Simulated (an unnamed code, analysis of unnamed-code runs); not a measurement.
# Na_i (8-fold void) (−1) in a 56-atom cell of Na2MoO4 (Fd-3m)

One charge state (−1) of a self-interstitial in Na2MoO4 (Fd-3m), run in a cell of 56 host atoms with 1 Na put in.

Method: plane-wave PAW DFT, PBEsol; relaxation and single points of a defect supercell at fixed charge in a uniform background, in the unnamed code.

**1. The starting structure**

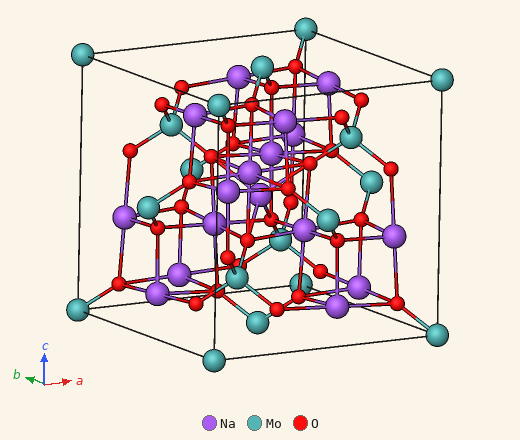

Start, viewed slightly off an axis; sodium purple, molybdenum teal, oxygen red. Bonds to atoms that aren't drawn are left out. Some periodic images of atoms are drawn too.

The cell holds 57 atoms: 17 Na, 8 Mo and 32 O. Cell: a = 9.086 Å, b = 9.086 Å, c = 9.086 Å, α = 90.0°, β = 90.0°, γ = 90.0°. It derives from Na2MoO4 (space group Fd-3m). Nearest the centre at fractional (0.000, 1.000, 0.000): Na57 at 0.00 Å, Na1 at 1.97 Å, Na15 at 1.97 Å, Na6 at 1.97 Å, Na12 at 1.97 Å, O46 at 2.16 Å, O41 at 2.16 Å, O55 at 2.16 Å. The cell carries charge −1.

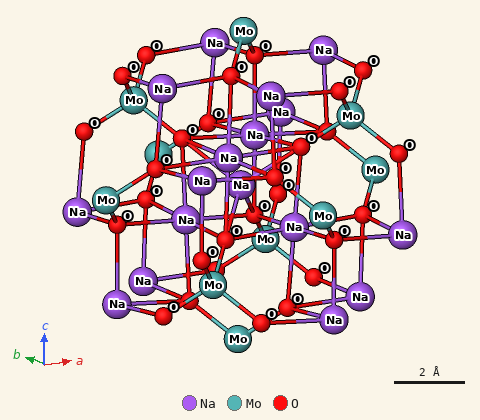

The atoms within 5 Å of the centre.

Known beforehand: the electronic dielectric constant, 2.94, and the static one, 6.43, from a response run on this crystal (DFPT, PBEsol) at that run's own cell.

The cell's shortest repeat is 9.1 Å.

**2. Relaxing the atoms, PBEsol**

Random displacements of about 0.05 Å break the site symmetry at the start, so that the relaxation can reach a distorted minimum if there is one. Forces are taken at the zone centre alone. The cell holds 1 electron more than the neutral one, with a uniform background that keeps it neutral on the whole.

File qm1.relax_smeared/input.yaml:

```yaml
crystal:
  lattice:
    - [9.08573038, 0.0, 0.0]
    - [0.0, 9.08573038, 0.0]
    - [0.0, 0.0, 9.08573038]
  atoms:
    - { symbol: Na, position: [0.125, 0.125, 0.125] }
    - { symbol: Na, position: [0.125, 0.625, 0.625] }
    - { symbol: Na, position: [0.625, 0.125, 0.625] }
    - { symbol: Na, position: [0.625, 0.625, 0.125] }
    - { symbol: Na, position: [0.125, 0.375, 0.375] }
    - { symbol: Na, position: [0.125, 0.875, 0.875] }
    - { symbol: Na, position: [0.625, 0.375, 0.875] }
    - { symbol: Na, position: [0.625, 0.875, 0.375] }
    - { symbol: Na, position: [0.375, 0.375, 0.125] }
    - { symbol: Na, position: [0.375, 0.875, 0.625] }
    - { symbol: Na, position: [0.875, 0.375, 0.625] }
    - { symbol: Na, position: [0.875, 0.875, 0.125] }
    - { symbol: Na, position: [0.375, 0.125, 0.375] }
    - { symbol: Na, position: [0.375, 0.625, 0.875] }
    - { symbol: Na, position: [0.875, 0.125, 0.875] }
    - { symbol: Na, position: [0.875, 0.625, 0.375] }
    - { symbol: Mo, position: [0.0, 0.0, 0.5] }
    - { symbol: Mo, position: [0.0, 0.5, 0.0] }
    - { symbol: Mo, position: [0.5, 0.0, 0.0] }
    - { symbol: Mo, position: [0.5, 0.5, 0.5] }
    - { symbol: Mo, position: [0.25, 0.25, 0.75] }
    - { symbol: Mo, position: [0.25, 0.75, 0.25] }
    - { symbol: Mo, position: [0.75, 0.25, 0.25] }
    - { symbol: Mo, position: [0.75, 0.75, 0.75] }
    - { symbol: O, position: [0.36275759, 0.36275759, 0.86275759] }
    - { symbol: O, position: [0.36275759, 0.86275759, 0.36275759] }
    - { symbol: O, position: [0.86275759, 0.36275759, 0.36275759] }
    - { symbol: O, position: [0.86275759, 0.86275759, 0.86275759] }
    - { symbol: O, position: [0.38724241, 0.11275759, 0.11275759] }
    - { symbol: O, position: [0.38724241, 0.61275759, 0.61275759] }
    - { symbol: O, position: [0.88724241, 0.11275759, 0.61275759] }
    - { symbol: O, position: [0.88724241, 0.61275759, 0.11275759] }
    - { symbol: O, position: [0.11275759, 0.11275759, 0.38724241] }
    - { symbol: O, position: [0.11275759, 0.61275759, 0.88724241] }
    - { symbol: O, position: [0.61275759, 0.11275759, 0.88724241] }
    - { symbol: O, position: [0.61275759, 0.61275759, 0.38724241] }
    - { symbol: O, position: [0.11275759, 0.38724241, 0.11275759] }
    - { symbol: O, position: [0.11275759, 0.88724241, 0.61275759] }
    - { symbol: O, position: [0.61275759, 0.38724241, 0.61275759] }
    - { symbol: O, position: [0.61275759, 0.88724241, 0.11275759] }
    - { symbol: O, position: [0.13724241, 0.13724241, 0.86275759] }
    - { symbol: O, position: [0.13724241, 0.63724241, 0.36275759] }
    - { symbol: O, position: [0.63724241, 0.13724241, 0.36275759] }
    - { symbol: O, position: [0.63724241, 0.63724241, 0.86275759] }
    - { symbol: O, position: [0.13724241, 0.36275759, 0.63724241] }
    - { symbol: O, position: [0.13724241, 0.86275759, 0.13724241] }
    - { symbol: O, position: [0.63724241, 0.36275759, 0.13724241] }
    - { symbol: O, position: [0.63724241, 0.86275759, 0.63724241] }
    - { symbol: O, position: [0.38724241, 0.38724241, 0.38724241] }
    - { symbol: O, position: [0.38724241, 0.88724241, 0.88724241] }
    - { symbol: O, position: [0.88724241, 0.38724241, 0.88724241] }
    - { symbol: O, position: [0.88724241, 0.88724241, 0.38724241] }
    - { symbol: O, position: [0.36275759, 0.13724241, 0.63724241] }
    - { symbol: O, position: [0.36275759, 0.63724241, 0.13724241] }
    - { symbol: O, position: [0.86275759, 0.13724241, 0.13724241] }
    - { symbol: O, position: [0.86275759, 0.63724241, 0.63724241] }
  supercell: [1, 1, 1]
  defects: [{ interstitial: { symbol: Na, position: [0.0, 1.0, 0.0] } }]
total_charge: -1
basis:
  ecutwfc: 420
  xc_grid: 2
hamiltonian:
  xc: pbesol
kpoints:
  mp_grid: { grid: [1, 1, 1] }
scf:
  occupations: { method: fermi_dirac, width: 0.01 }
  max_iter: 100
output:
  forces: true
  charged_corrections: { epsilon: 2.94, static_epsilon: 6.43 }
relax:
  f_tol: 0.01
  max_steps: 80
  random_displacement: { amplitude: 0.05, seed: 6311 }
checkpoint:
  write: "../qm1.relax_smeared.run"
  compress: false
  write_wavefunctions: true
  write_every: 100000
```

The run is started by

```bash
$ dft run input.yaml --threads 4 --pin off --max-ram 7536MiB --backend cpu --events-out ev --progress --plain --runs-dir out
```

Numbers of over 12 decimals in the logs are rounded to 6 here.

Output:

```text
[... repeated set-up lines and file paths are left out, and long positions are rounded to six places ...]
Engine: dft, aarch64-unknown-linux-gnu
Pseudopotentials: kind: paw
Pseudopotential: Na, paw, valence charge 9, recommended cutoff 420 eV (normal), Na.paw
Pseudopotential: Mo, paw, valence charge 14, recommended cutoff 420 eV (normal), Mo.paw
Pseudopotential: O, paw, valence charge 6, recommended cutoff 420 eV (normal), O.paw
Functional definition: PBEsol
  exchange = pbesol_x
  correlation = pbesol_c
Crystal: 57 atoms, lattice volume = 750.032 Å³
Basis set: ecut = 420 eV, 14771 PW (Γ), exchange–correlation on 128×128×128 points (8 copies of the dense FFT grid, shifted against one another)
Bands: 286, of which v1, the nominal top of the filled ones, is band 229 counted from 1 (228 counted from 0)
Symmetry: 1 space group operations
k-points: 1
Non-local potential: Na, projectors of the file, l = 0: 3, l = 1: 2, l = 2: 1
Non-local potential: Mo, projectors of the file, l = 0: 3, l = 1: 2, l = 2: 2, l = 3: 1
Non-local potential: O, projectors of the file, l = 0: 2, l = 1: 2, l = 2: 1
PAW form: soft (Blöchl's): semilocal exchange-correlation on the pseudo side does not see the compensation charge
PAW frozen core: Na, regenerated for the run's functional, and the local potential with it (the file was generated under x = pbe(κ = 0.804, μ = 0.219515), c = pbe(β = 0.066725))
PAW frozen core: Mo, regenerated for the run's functional, and the local potential with it (the file was generated under x = pbe(κ = 0.804, μ = 0.219515), c = pbe(β = 0.066725))
PAW frozen core: O, regenerated for the run's functional, and the local potential with it (the file was generated under x = pbe(κ = 0.804, μ = 0.219515), c = pbe(β = 0.066725))
PAW one-centre angular grid: Na, 110 points (default); XC on 64 Gauss nodes
PAW one-centre angular grid: Mo, 590 points (default); XC on 64 Gauss nodes
PAW one-centre angular grid: O, 110 points (default); XC on 64 Gauss nodes
Initial density: superposition of atomic densities (neutral atoms scaled as one to the charged cell's electrons: chi_scale 0, normalization atom), corrected by the library's trained network
Initial wavefunctions: pseudopotential atomic-orbital guess
Functional: x = pbesol(κ = 0.804, μ = 0.123457), c = pbesol(β = 0.046)
SCF iter   1: F=—  HF=-89489.210986 eV  |F-HF|=—  |Δ(HF+E_count)|=         —  Δρ=1.15e0  dr2=6.37e4  ethr=1.77e-3  ⟨swp⟩=29.0  Hψ=4114  notcnv=0  defer=46
preconditioner: auto → Resta (q_TF=auto, 2.513 Å⁻¹)  ε∞=3.4  [insulator: Δε(μ)=0.136 eV  Ē_g=14.955 eV  σ=0.010 eV  W_gap=1.00  n_scr=202 (ndim 8)  ℏωp=23.2 eV  f_vac=0.143  D(μ)=0.44/eV (n_scr^D=0)  ε∞_Penn≈3.4  vacuum switching on, ρ_ref=1.6e-2 e/Å³]
SCF iter   2: F=—  HF=-87464.264385 eV  |F-HF|=—  |Δ(HF+E_count)|=    2.02e3  Δρ=1.04e0  dr2=4.03e4  ethr=1.77e-3  ⟨swp⟩=32.0  Hψ=6439  notcnv=0  defer=56
SCF iter   3: F=—  HF=-83028.501364 eV  |F-HF|=—  |Δ(HF+E_count)|=    4.44e3  Δρ=5.58e-1  dr2=4.18e3  ethr=1.77e-3  ⟨swp⟩=21.0  Hψ=6028  notcnv=0  defer=53
SCF iter   4: F=—  HF=-82486.720911 eV  |F-HF|=—  |Δ(HF+E_count)|=    5.42e2  Δρ=3.06e-1  dr2=8.70e2  ethr=1.77e-3  ⟨swp⟩=27.0  Hψ=3301  notcnv=0  defer=47
SCF iter   5: F=—  HF=-82312.031465 eV  |F-HF|=—  |Δ(HF+E_count)|=    1.75e2  Δρ=1.54e-1  dr2=3.49e2  ethr=1.77e-3  ⟨swp⟩=19.0  Hψ=2153  notcnv=0  defer=54
SCF iter   6: F=—  HF=-82261.384796 eV  |F-HF|=—  |Δ(HF+E_count)|=    5.06e1  Δρ=1.05e-1  dr2=1.13e2  ethr=1.77e-3  ⟨swp⟩=7.0  Hψ=762  notcnv=0  defer=55
SCF iter   7: F=—  HF=-82244.562546 eV  |F-HF|=—  |Δ(HF+E_count)|=    1.68e1  Δρ=5.25e-2  dr2=3.64e1  ethr=1.77e-3  ⟨swp⟩=20.0  Hψ=1694  notcnv=0  defer=52
SCF iter   8: F=—  HF=-82239.087611 eV  |F-HF|=—  |Δ(HF+E_count)|=    5.47e0  Δρ=3.94e-2  dr2=2.43e1  ethr=1.77e-3  ⟨swp⟩=17.0  Hψ=1706  notcnv=0  defer=50
SCF iter   9: F=—  HF=-82237.555382 eV  |F-HF|=—  |Δ(HF+E_count)|=    1.53e0  Δρ=3.06e-2  dr2=1.52e1  ethr=1.77e-3  ⟨swp⟩=11.0  Hψ=971  notcnv=0  defer=48
SCF iter  10: F=—  HF=-82237.101506 eV  |F-HF|=—  |Δ(HF+E_count)|=   4.54e-1  Δρ=3.07e-2  dr2=1.62e1  ethr=1.77e-3  ⟨swp⟩=12.0  Hψ=1067  notcnv=0  defer=45
SCF iter  11: F=—  HF=-82236.467585 eV  |F-HF|=—  |Δ(HF+E_count)|=   6.34e-1  Δρ=2.07e-2  dr2=8.19e0  ethr=1.77e-3  ⟨swp⟩=14.0  Hψ=816  notcnv=0  defer=45
SCF iter  12: F=—  HF=-82236.712261 eV  |F-HF|=—  |Δ(HF+E_count)|=   2.45e-1  Δρ=2.63e-2  dr2=1.25e1  ethr=1.77e-3  ⟨swp⟩=8.0  Hψ=465  notcnv=0  defer=45
SCF iter  13: F=—  HF=-82236.355634 eV  |F-HF|=—  |Δ(HF+E_count)|=   3.57e-1  Δρ=2.43e-2  dr2=1.01e1  ethr=1.77e-3  ⟨swp⟩=5.0  Hψ=438  notcnv=0  defer=48
SCF iter  14: F=—  HF=-82236.124174 eV  |F-HF|=—  |Δ(HF+E_count)|=   2.31e-1  Δρ=1.60e-2  dr2=4.81e0  ethr=1.77e-3  ⟨swp⟩=4.0  Hψ=347  notcnv=0  defer=43
SCF iter  15: F=—  HF=-82236.201012 eV  |F-HF|=—  |Δ(HF+E_count)|=   7.68e-2  Δρ=1.96e-2  dr2=8.12e0  ethr=1.05e-3  ⟨swp⟩=8.0  Hψ=304  notcnv=0  defer=47
SCF iter  16: F=—  HF=-82236.197440 eV  |F-HF|=—  |Δ(HF+E_count)|=   3.57e-3  Δρ=1.98e-2  dr2=6.90e0  ethr=1.05e-3  ⟨swp⟩=4.0  Hψ=366  notcnv=0  defer=51
SCF iter  17: F=—  HF=-82236.031121 eV  |F-HF|=—  |Δ(HF+E_count)|=   1.66e-1  Δρ=1.88e-2  dr2=6.96e0  ethr=1.05e-3  ⟨swp⟩=4.0  Hψ=281  notcnv=0  defer=49
SCF iter  18: F=—  HF=-82235.917906 eV  |F-HF|=—  |Δ(HF+E_count)|=   1.13e-1  Δρ=1.06e-2  dr2=1.87e0  ethr=1.05e-3  ⟨swp⟩=4.0  Hψ=350  notcnv=0  defer=48
SCF iter  19: F=—  HF=-82235.871779 eV  |F-HF|=—  |Δ(HF+E_count)|=   4.61e-2  Δρ=6.60e-3  dr2=5.72e-1  ethr=4.07e-4  ⟨swp⟩=10.0  Hψ=712  notcnv=0  defer=47
SCF iter  20: F=—  HF=-82235.854675 eV  |F-HF|=—  |Δ(HF+E_count)|=   1.71e-2  Δρ=4.39e-3  dr2=2.70e-1  ethr=1.25e-4  ⟨swp⟩=6.0  Hψ=288  notcnv=0  defer=49
SCF iter  21: F=—  HF=-82235.858270 eV  |F-HF|=—  |Δ(HF+E_count)|=   3.59e-3  Δρ=5.36e-3  dr2=6.02e-1  ethr=5.90e-5  ⟨swp⟩=6.0  Hψ=399  notcnv=0  defer=46
SCF iter  22: F=—  HF=-82235.857097 eV  |F-HF|=—  |Δ(HF+E_count)|=   1.17e-3  Δρ=4.19e-3  dr2=3.49e-1  ethr=5.90e-5  ⟨swp⟩=6.0  Hψ=270  notcnv=0  defer=43
SCF iter  23: F=—  HF=-82235.852191 eV  |F-HF|=—  |Δ(HF+E_count)|=   4.91e-3  Δρ=3.39e-3  dr2=2.41e-1  ethr=5.90e-5  ⟨swp⟩=1.0  Hψ=243  notcnv=0  defer=43
SCF iter  24: F=—  HF=-82235.849811 eV  |F-HF|=—  |Δ(HF+E_count)|=   2.38e-3  Δρ=2.11e-3  dr2=8.99e-2  ethr=5.26e-5  ⟨swp⟩=1.0  Hψ=243  notcnv=0  defer=43
SCF iter  25: F=—  HF=-82235.848903 eV  |F-HF|=—  |Δ(HF+E_count)|=   9.07e-4  Δρ=7.87e-4  dr2=9.79e-3  ethr=1.96e-5  ⟨swp⟩=1.0  Hψ=243  notcnv=0  defer=43
SCF iter  26: F=—  HF=-82235.849117 eV  |F-HF|=—  |Δ(HF+E_count)|=   2.14e-4  Δρ=1.03e-3  dr2=2.11e-2  ethr=2.14e-6  ⟨swp⟩=10.0  Hψ=314  notcnv=0  defer=44
[...]
SCF 1 converged in 34 iterations: F = -82235.856540 eV  dr2 = 1.47e-6
  greatest PAW one-centre occupation: 1.002 electrons in one spin orbital (limit 2), on the Na atom at site 0 (counted from 0), in its partial waves of l = 1
relax step   1: F+E_penalty+E_count = -82235.85653995 eV  Δ(F+E_penalty+E_count) = +0.000e0 eV  max|allowed force component| = 4.129e0 eV/Å  Δτ_max = 0.0000 Å  (34 SCF iters, dr2 threshold 2.50e-6 eV, accepted)
[... the SCF cycles and remarks between the steps are left out from here to the last step ...]
relax step   2: F+E_penalty+E_count = -82238.08642769 eV  Δ(F+E_penalty+E_count) = -2.230e0 eV  max|allowed force component| = 1.344e0 eV/Å  Δτ_max = 0.1208 Å  (15 SCF iters, dr2 threshold 1.00e-4 eV, accepted)
relax step   3: F+E_penalty+E_count = -82239.13494364 eV  Δ(F+E_penalty+E_count) = -1.049e0 eV  max|allowed force component| = 4.102e-1 eV/Å  Δτ_max = 0.2000 Å  (14 SCF iters, dr2 threshold 1.00e-4 eV, accepted)
relax step   4: F+E_penalty+E_count = -82239.29027168 eV  Δ(F+E_penalty+E_count) = -1.553e-1 eV  max|allowed force component| = 3.246e-2 eV/Å  Δτ_max = 0.1192 Å  (16 SCF iters, dr2 threshold 1.57e-5 eV, accepted)
SCF iter   1: F=—  HF=-82239.285760 eV  |F-HF|=—  |Δ(HF+E_count)|=         —  Δρ=1.53e-3  dr2=3.48e-2  ethr=1.21e-4  ⟨swp⟩=5.0  Hψ=524  notcnv=0  defer=19
SCF iter   2: F=—  HF=-82239.285766 eV  |F-HF|=—  |Δ(HF+E_count)|=   6.13e-6  Δρ=1.43e-3  dr2=1.15e-2  ethr=7.59e-6  ⟨swp⟩=2.0  Hψ=338  notcnv=0  defer=41
SCF iter   3: F=—  HF=-82239.284548 eV  |F-HF|=—  |Δ(HF+E_count)|=   1.22e-3  Δρ=5.91e-4  dr2=6.76e-3  ethr=2.51e-6  ⟨swp⟩=1.0  Hψ=245  notcnv=0  defer=41
SCF iter   4: F=—  HF=-82239.284537 eV  |F-HF|=—  |Δ(HF+E_count)|=   1.09e-5  Δρ=5.27e-4  dr2=4.58e-3  ethr=1.48e-6  ⟨swp⟩=1.0  Hψ=245  notcnv=0  defer=41
SCF iter   5: F=—  HF=-82239.284425 eV  |F-HF|=—  |Δ(HF+E_count)|=   1.12e-4  Δρ=2.89e-4  dr2=1.45e-3  ethr=1.00e-6  ⟨swp⟩=1.0  Hψ=245  notcnv=0  defer=41
SCF iter   6: F=—  HF=-82239.284410 eV  |F-HF|=—  |Δ(HF+E_count)|=   1.59e-5  Δρ=1.36e-4  dr2=1.72e-4  ethr=3.16e-7  ⟨swp⟩=1.0  Hψ=245  notcnv=0  defer=41
SCF iter   7: F=—  HF=-82239.284365 eV  |F-HF|=—  |Δ(HF+E_count)|=   4.49e-5  Δρ=8.31e-5  dr2=7.95e-5  ethr=3.76e-8  ⟨swp⟩=1.0  Hψ=245  notcnv=0  defer=41
SCF iter   8: F=—  HF=-82239.291157 eV  |F-HF|=—  |Δ(HF+E_count)|=   6.79e-3  Δρ=5.53e-5  dr2=4.17e-5  ethr=1.74e-8  ⟨swp⟩=2.0  Hψ=466  notcnv=0  defer=41
SCF iter   9: F=—  HF=-82239.291155 eV  |F-HF|=—  |Δ(HF+E_count)|=   1.80e-6  Δρ=3.47e-5  dr2=1.14e-5  ethr=9.10e-9  ⟨swp⟩=2.0  Hψ=247  notcnv=0  defer=41
SCF iter  10: F=—  HF=-82239.291154 eV  |F-HF|=—  |Δ(HF+E_count)|=   9.72e-7  Δρ=2.46e-5  dr2=5.40e-6  ethr=2.49e-9  ⟨swp⟩=1.0  Hψ=245  notcnv=0  defer=41
SCF iter  11: F=—  HF=-82239.291154 eV  |F-HF|=—  |Δ(HF+E_count)|=   2.01e-7  Δρ=2.04e-5  dr2=4.31e-6  ethr=1.18e-9  ⟨swp⟩=2.0  Hψ=257  notcnv=0  defer=41
SCF iter  12: F=—  HF=-82239.291154 eV  |F-HF|=—  |Δ(HF+E_count)|=   1.77e-7  Δρ=1.03e-5  dr2=1.20e-6  ethr=9.41e-10  ⟨swp⟩=1.0  Hψ=245  notcnv=0  defer=41
SCF iter  13: F=—  HF=-82239.291154 eV  |F-HF|=—  |Δ(HF+E_count)|=   8.68e-8  Δρ=6.79e-6  dr2=5.76e-7  ethr=2.61e-10  ⟨swp⟩=1.0  Hψ=245  notcnv=0  defer=41
SCF iter  14: F=—  HF=-82239.291154 eV  |F-HF|=—  |Δ(HF+E_count)|=   2.91e-8  Δρ=6.87e-6  dr2=3.36e-7  ethr=1.26e-10  ⟨swp⟩=2.0  Hψ=256  notcnv=0  defer=41
SCF iter  15: F=-82239.291154 eV  HF=-82239.291154 eV  |F-HF|=7.60e-8  |Δ(HF+E_count)|=   2.38e-8  Δρ=3.76e-6  dr2=9.99e-8  ethr=2.18e-11  ⟨swp⟩=3.0  Hψ=756  notcnv=0
SCF 5 converged in 15 iterations: F = -82239.291154 eV  dr2 = 9.99e-8
relax step   5: F+E_penalty+E_count = -82239.29115361 eV  Δ(F+E_penalty+E_count) = -8.819e-4 eV  max|allowed force component| = 3.042e-3 eV/Å  Δτ_max = 0.0107 Å  (15 SCF iters, accepted)
NSCF: frozen V_eff on 1 k-points
the band table was solved once a step of the walk had ended and its energy, with any forces and stress, was formed, with the checks that follow a solve (1004 applications of the Hamiltonian). They found nothing against the state; [...]
SCF converged after 15 iterations
Free energy (F): -82239.291154 eV
Harris-Foulkes:  -82239.291154 eV  (|F-HF|=7.60e-8)
Internal energy: -82239.256200 eV  (E = F + TS)
E sigma→0 (E₀):  -82239.273677 eV
Entropy (-TS):   -0.034954 eV (-0.613 meV/atom)
Fermi energy:    8.911693 eV
--- Per-component energies (eV) ---
  E_band       = -5615.939827
  E_kinetic    = 11166.446080
  E_local      = -42491.367252  (includes V_loc(G=0)·N_el)
  E_nonlocal   = 4669.861505
  E_hartree    = 14824.369038
  E_xc         = -4440.407784
  E_vxc        = -5657.936879  (∫ρ·V_xc dr)
  E_paw        = -34324.832025  (= ΣΔE_a)
  E_vpaw       = -2951.753515  (= ΣTr[D̂ρ^β])
  E_aug_tail   = 0.080513  (compensation charges beyond the density's cutoff)
  E_ewald      = -31647.139676
  E_core_change = 3.733402  (= ΣΔE_core)
  E_smearing   = -0.034954  (= −TS)
  E_closure    = 0.000000  (closes the sum)
  E_deformation_potential = -14.272951  (in the stress; not in F)
  Σ components = -82239.291154   (vs F -82239.291154, Δ=0.00e0)
--- Forces (eV/Å), atoms counted from 1 ---
  atom   1  Na    -0.00107272     0.00039027     0.00058581
  atom   2  Na     0.00046134     0.00037466    -0.00041483
  [... 3 atoms left out ...]
  atom   6  Na     0.00000360    -0.00016125     0.00028079
  [... 5 atoms left out ...]
  atom  12  Na    -0.00013387     0.00101585     0.00001480
  [... 2 atoms left out ...]
  atom  15  Na    -0.00079593     0.00039155     0.00088911
  [... 12 atoms left out ...]
  atom  28  O      0.00208173     0.00202426     0.00202541
  [... 8 atoms left out ...]
  atom  37  O      0.00200615     0.00010845     0.00204481
  [... 3 atoms left out ...]
  atom  41  O     -0.00179675    -0.00172887     0.00115185
  [... 4 atoms left out ...]
  atom  46  O     -0.00266105     0.00302820    -0.00304257
  [... 8 atoms left out ...]
  atom  55  O      0.00284945    -0.00264139    -0.00301640
  [... 1 atom left out ...]
  atom  57  Na     0.00037362    -0.00090692    -0.00011143
  max |Σ_I F_I| component: 4.12e-5 eV/Å
--- Charged-cell corrections in eV (Makov–Payne, q = -1.000 e, ε = 6.430) ---
  F (periodic)     = -82239.291154  (uncorrected; the corrections below are reported, never added to it)
  E_corr1          = +0.349668  (monopole, q²α_M/2εL)
  F Makov-Payne    = -82238.941486  (F + E_corr1; no measured alignment; for a localised charge, not one spread in a band: unchecked)
  no potential alignment in this run, which stands beside a crystal: run the host's input off dft write-host-input, and read the two finished runs by dft place-levels (neither reads a slab, a wire or a sheet, whose cell leaves a vacuum)
--- Band table (eV) ---
  k-point 0: bands = ["-55.5210", "-55.4881", "-55.4880", "-55.4880", [... 278 left out ...] "14.3681", "14.3862", "14.3863", "14.5126"]
--- Relaxed structure (5 steps of the walk, 5 accepted, 0 SCFs on fresh bases) ---
  F+E_penalty+E_count = -82239.29115361 eV   max|allowed force component| = 3.042e-3 eV/Å
  atoms:
    - { symbol: Na, position: [0.148858, 0.148007, 0.148246] }
    - { symbol: Na, position: [0.125502, 0.620695, 0.621037] }
    [... 3 atoms left out ...]
    - { symbol: Na, position: [0.148426, 0.851058, 0.851270] }
    [... 5 atoms left out ...]
    - { symbol: Na, position: [0.851354, 0.850525, 0.148353] }
    [... 2 atoms left out ...]
    - { symbol: Na, position: [0.851441, 0.148074, 0.850800] }
    [... 12 atoms left out ...]
    - { symbol: O, position: [0.864744, 0.864413, 0.864693] }
    [... 8 atoms left out ...]
    - { symbol: O, position: [0.114879, 0.388908, 0.114761] }
    [... 3 atoms left out ...]
    - { symbol: O, position: [0.134912, 0.134558, 0.864756] }
    [... 4 atoms left out ...]
    - { symbol: O, position: [0.134925, 0.864433, 0.134880] }
    [... 8 atoms left out ...]
    - { symbol: O, position: [0.864549, 0.134832, 0.135139] }
    [... 1 atom left out ...]
    - { symbol: Na, position: [-0.000442, -0.000295, 4.0654794441988066e-5] }
```

The job ended after 51 s (4 threads of Arm Neoverse V2, shared host; peak memory 1.1 GiB).

(Part 1 of 2 ends here.)

[Logs are printed without paths, hosts, clocks, repeated set-up lines and the standing remarks that a program may print on its own settings, such as how far it seeks lower states.]

[Hosts, paths, dates, database ids (printed as entryN), source tags and the programs' standing remarks are cut or masked in the printed files.]

[A defect's name tells the site on which it was built; relaxed atoms can leave that site.]

[For some hosts the program warned that the k-mesh of the response run may be too coarse for force constants and the static dielectric constant; such warnings are not shown here.]
